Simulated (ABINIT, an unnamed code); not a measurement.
# Quasiparticle gap of HCl (Imm2) in ABINIT, part 3 of 3

How does a plane-wave GW calculation on HCl (Imm2) run from the first input to the gap?

ABINIT 10.8.3; LDA and many-body steps on it, plane waves. Known limits of the many-body steps: not at the basis limit; coarse k mesh.

So far. Step 4 (Empty states on the mesh, 4×4×4 mesh, 170 bands): On this mesh the gap is 4.804 eV. Step 5 (Screening, 4×4×4 mesh, 162 bands, screening to 217.7 eV): Local fields lower ε∞ by 16 %. On a Γ-centred mesh this coarse the value itself is usually too large, while a short band sum pulls it down.

### Step 6. Self-energy, 4×4×4 mesh, 162 bands, screening to 217.7 eV

The self-energy is evaluated for the states that the input lists, and the levels follow from it, in one-shot runs by the linearised quasiparticle equation.

This step: G0W0 on LDA, plane waves, norm-conserving pseudopotentials.

File run.abi:

```
acell 3*1.0 Angstrom
rprim 
  -2.125369000000 2.874181000000 2.171904000000
  2.125369000000 -2.874181000000 2.171904000000
  2.125369000000 2.874181000000 -2.171904000000
ntypat 2
znucl 1 17
natom 2
typat 1 2
xred 
  0.686524000000 0.686524000000 0.000000000000
  0.981476000000 0.981476000000 0.000000000000
pp_dirpath "pseudos"
pseudos "H.upf, Cl.upf"
ecut 31
ngkpt 4 4 4
nshiftk 1
shiftk 0 0 0
kptopt 1
chksymbreak 0
istwfk *1
occopt 1
irdwfk 1
optdriver 4
nband 162
gwcalctyp 0
ecutsigx 31
symsigma 1
nkptgw 1
kptgw 
  0.0000000000 0.0000000000 0.0000000000
bdgw 
  3 6
ecuteps 8
irdscr 1
ppmodel 1
indata_prefix "in"
outdata_prefix "out"
tmpdata_prefix "tmp"
```

On the command line:

```bash
OMP_NUM_THREADS=1 mpirun -n 4 abinit run.abi > log
```

Numbers of over 12 decimals in the logs are rounded to 6 here.

The program printed:

```text
.Version 10.8.3 of ABINIT. v10.8.2 released Aug 2026.

 Symmetries : space group Im m 2 (# 44); Bravais oI (body-center ortho.)
[... echo of the input left out ...]
== DATASET  1 ==================================================================
-   mpi_nproc: 4, omp_nthreads: 1 (-1 if OMP is not activated)

--- !DatasetInfo
iteration_state: {dtset: 1, }
dimensions: {natom: 2, nkpt: 18, mband: 162, nsppol: 1, nspinor: 1, nspden: 1, mpw: 2970, }
cutoff_energies: {ecut:  31.0, pawecutdg:  -1.0, }
electrons: {nelect:   8.00000000E+00, charge:   0.00000000E+00, occopt:   1.00000000E+00, tsmear:   1.00000000E-02, }

 SIGMA: Calculation of the GW corrections

 Based on a program developped by R.W. Godby, V. Olevano, G. Onida, and L. Reining.
 Incorporated in ABINIT by V. Olevano, G.-M. Rignanese, and M. Torrent.
.Using double precision arithmetic ; gwpc =  8

[... cell and pseudopotentials left out ...]
--------------------------------------------------------------------------------

 ==== K-mesh for the wavefunctions ====
 Number of points in the irreducible wedge :    18
[... list of points left out ...]
 Together with  4 symmetry operations and time-reversal symmetry
 yields    64 points in the full Brillouin Zone.

 ==== Q-mesh for screening function ====
 Number of points in the irreducible wedge :    18
[... list of points left out ...]
 Together with  4 symmetry operations and time-reversal symmetry
 yields    64 points in the full Brillouin Zone.

 vcoul_init : cutoff-mode = AUXILIARY_FUNCTION
 q-points for optical limit:   1
     1)      0.000010    0.000020    0.000030
 setmesh: FFT mesh size selected  =    45x   45x   45
          total number of points  =        91125

 Number of electrons calculated from density =    8.0000; Expected =    8.0000
 average of density, n =  0.022338
 r_s =    2.2027
 omega_plasma =   14.4171 [eV]

 === KS Band Gaps ===
  >>>> For spin  1
   Minimum direct gap =   4.8039 [eV], located at k-point      :   0.0000  0.0000  0.0000
   Fundamental gap    =   4.8039 [eV], Top of valence bands at :   0.0000  0.0000  0.0000
                                       Bottom of conduction at :   0.0000  0.0000  0.0000
 SIGMA fundamental parameters:
 PLASMON POLE MODEL  1
 number of plane-waves for SigmaX                 2929
 number of plane-waves for SigmaC and W            371
 number of plane-waves for wavefunctions          2929
 number of bands                                   162
 number of independent spin polarizations            1
 number of spinorial components                      1
 number of k-points in IBZ                          18
 number of q-points in IBZ                          18
 number of symmetry operations                       4
 number of k-points in BZ                           64
 number of q-points in BZ                           64
 number of frequencies for dSigma/dE                 9
 frequency step for dSigma/dE [eV]                0.25
 number of omega for Sigma on real axis              0
 max omega for Sigma on real axis  [eV]           0.00
 zcut for avoiding poles [eV]                     0.10

 EPSILON^-1 parameters (SCR file):
 dimension of the eps^-1 matrix on file            371
 dimension of the eps^-1 matrix used               371
 number of plane-waves for wavefunctions          2929
 number of bands                                   162
 number of q-points in IBZ                          18
 number of frequencies                               2
 number of real frequencies                          1
 number of imag frequencies                          1

 matrix elements of self-energy operator (all in [eV])

 Perturbative Calculation

--- !SelfEnergy_ee
iteration_state: {dtset: 1, }
kpoint     : [   0.000,    0.000,    0.000, ]
spin       : 1
KS_gap     :    4.804
QP_gap     :    9.247
Delta_QP_KS:    4.443
data: !SigmaeeData |
     Band     E0 <VxcDFT>   SigX SigC(E0)      Z dSigC/dE  Sig(E)    E-E0       E
        3  -4.126 -14.190 -19.043   1.388   0.819  -0.221 -17.028  -2.838  -6.964
        4  -4.116 -14.184 -19.052   1.395   0.819  -0.221 -17.029  -2.845  -6.962
        5   0.687  -7.481  -3.244  -2.413   0.876  -0.141  -5.882   1.598   2.286
        6   4.450  -9.304  -4.337  -2.594   0.861  -0.161  -7.260   2.045   6.494

== END DATASET(S) ==============================================================
================================================================================

 -outvars: echo values of variables after computation  --------
           etotal      0.0000000000E+00
            nband         162
             nkpt          18
          spgroup          44
 [... the other variables as echoed above ...]

 Calculation completed.
```

Numbers from this step:

- G0W0 gap on the points computed: 9.248 eV
- starting gap on the mesh: 4.804 eV
- k of the valence top: 0, 0, 0
- k of the conduction bottom: 0, 0, 0
- Z at the valence top: 0.819
- Z at the conduction bottom: 0.876
- least direct G0W0 gap on the computed points: 9.248 eV

The gap on the mesh goes from 4.80 eV to 9.25 eV, a correction of +4.44 eV.

Limits: finite bands, cutoff and mesh; coarse k mesh. v1 is the top filled band, c1 the lowest empty one. The levels before and after the correction (eV, zero at the valence-band top of each column):

```csv
,conduction bottom,valence top
Kohn-Sham,4.80,0.00
G0W0,9.25,0.00
```

```
           level  energy (eV)
Kohn-Sham   Γ v2       -0.009
Kohn-Sham   Γ v1        0.000
Kohn-Sham   Γ c1        4.804
Kohn-Sham   Γ c2        8.566
     G0W0   Γ v2       -0.002
     G0W0   Γ v1        0.000
     G0W0   Γ c1        9.248
     G0W0   Γ c2       13.456
```

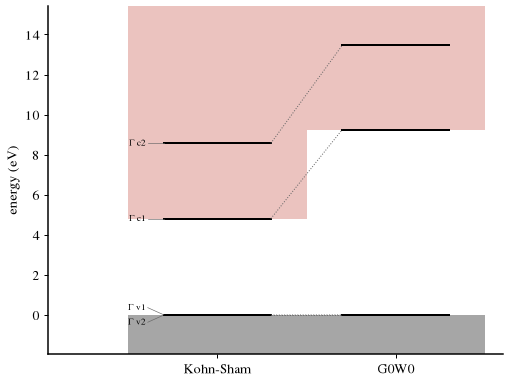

Levels before and after the correction. Shaded: valence and conduction bands.

### Step 8. Summary of results

* LDA gap: 4.80 eV, direct
* G0W0 gap on the mesh: 9.25 eV
* GW settings: 4×4×4 mesh, 162 bands, screening to 217.7 eV, Godby-Needs plasmon pole
* known limits: not at the basis limit; coarse k mesh

In words: G0W0 moves the gap on the mesh from 4.80 eV to 9.25 eV (+4.44 eV), with Z of 0.82 and 0.88 at the edges. Local fields lower the RPA ε∞ on this mesh from 2.12 to 1.78; a Γ-centred mesh this coarse tends to raise both, most where the direct gap is narrow, while a short band sum lowers them. Only 1 of the mesh's irreducible points was corrected, so a valley elsewhere could overtake. The dearest step here is «screening». Bands and cutoff are finite, so the gap is not at the basis limit. The miss can reach some tenths of an eV and take either sign; the mesh is an error of its own. In the G0W0 run levels were corrected at 1 k point alone, so a gap called «on the mesh» is the least over those, and an edge elsewhere would be missed. The 4×4×4 mesh is coarse for this cell, which bears on the long-range parts of exchange and screening.

[Paths, hosts, dates, memory and timing lines, banners, echoed tables and standing remarks are left out of the program output.]

[Logs are printed without paths, hosts, clocks, repeated set-up lines and the standing remarks that a program may print on its own settings, such as how far it seeks lower states.]

[Runs of the session that timed out or met a known fault of the program may be left out.]

[Hosts, paths, dates, database ids (printed as entryN), source tags and the programs' standing remarks are cut or masked in the printed files.]

[G0W0 gaps are taken among the corrected bands and points alone; a level outside them can change the order at an edge.]

[Where the unnamed code stands beside ABINIT at settings called matched, ABINIT's density can come from a denser mesh and the files from another edition; pairs whose starting gaps differed by over 0.03 eV were left out, so agreement reads better than it is.]
